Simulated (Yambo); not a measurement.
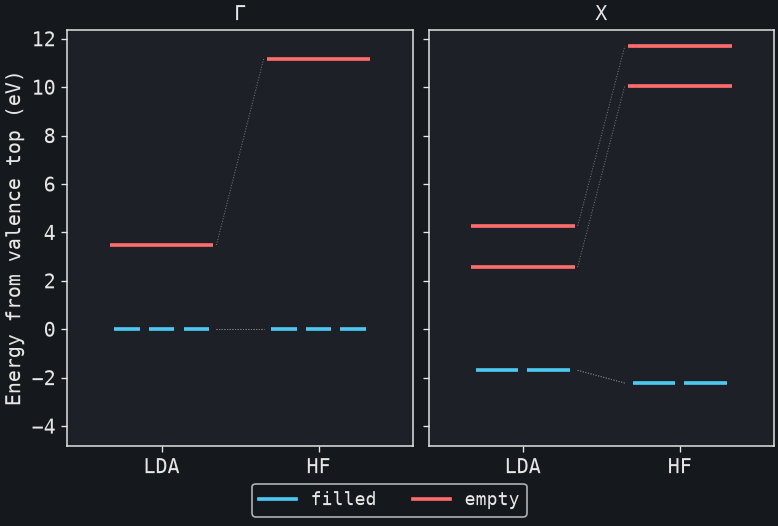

Levels at Γ and X in LDA and in HF, each set counted from its own valence top. Only the states that were corrected are drawn, so degenerate partners can be missing.

System: rocksalt MgS, space group Fm-3m, 2 atoms in the primitive cell; cubic a = 5.203 Å. Starting point: LDA, PseudoDojo 0.4.1 SR LDA standard, no spin polarisation, no spin-orbit coupling, 6×6×6 k mesh, 1143 eV cutoff, fixed occupations (Yambo). Many-body step: HF with cutoff of exchange and Vxc 84 Ry.

Question: What does HF do to the gap?

Answer: Over the k points that were corrected, the smallest gap goes from 2.56 eV in LDA (Γ to X) to 10.06 eV in HF (Γ to X), a change of +7.50 eV (+293 %).

Question: Is the correction a rigid shift of the empty levels?

Answer: Counted from the valence top, the lowest empty level moves by +7.68 eV at Γ and +7.50 eV at X: a spread of 0.18 eV on a mean of 7.59 eV, so one scissor shift describes this level well. Only two empty levels a point were corrected, so a higher one could drop under them. The top filled level also moves against the valence top, by −0.53 eV at X.

```csv
k point,LDA direct gap (eV),HF direct gap (eV)
Γ,3.48,11.16
X,4.26,12.29
```

Hartree-Fock has no screening and overstates gaps by far. The k mesh is thin for exact exchange.

Time and hardware: a run of the Yambo calculation behind this (2 atoms in its input) took 3.2 s (wall time) on one thread of Arm Neoverse V2. The host was shared with other jobs, which can slow a run. The ground-state run before it isn't counted.
